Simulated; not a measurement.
# How the atoms sit in C

C in the orthorhombic space group Fmmm, a = 2.462 Å, b = 4.264 Å and c = 7.392 Å. The picture shows the structure after relaxing cell and atoms with PBEsol.

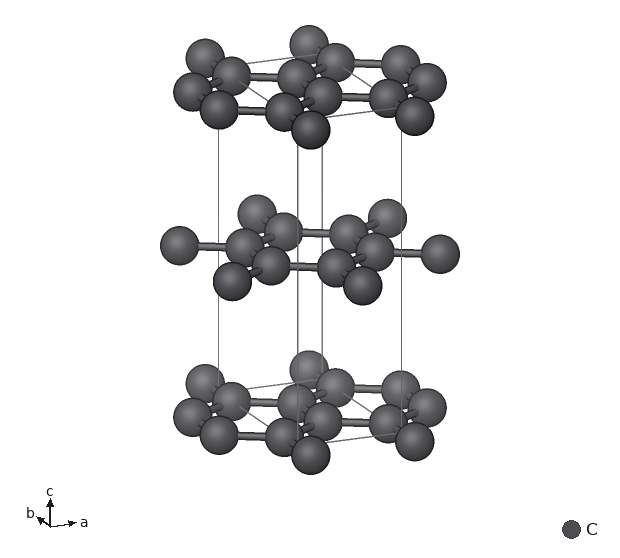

Thin lines mark the conventional cell. Atoms beyond the cell are drawn where they complete the neighbours of those inside.

Each C has three C neighbours, 1.42 Å away, in a flat triangle. The bonds drawn link the atoms into layers; none run from one layer to the next.

With 8 formula units in a cell of 77.6 Å³ the density is 2.06 g/cm³. The structure is taken as given: this run doesn't tell whether it is the form that the compound takes at room conditions.

The underlying crystal structure is not the ambient form of C, or its cell was measured under non-ambient conditions.

Cost of the run (cell relaxation, PBEsol, C, 2 atoms, k-mesh 14×14×14, cutoff 1115.7 eV): 18 s of wall time on 4 threads of Intel Xeon at 2.50GHz (Skylake/Cascade Lake), shared host.
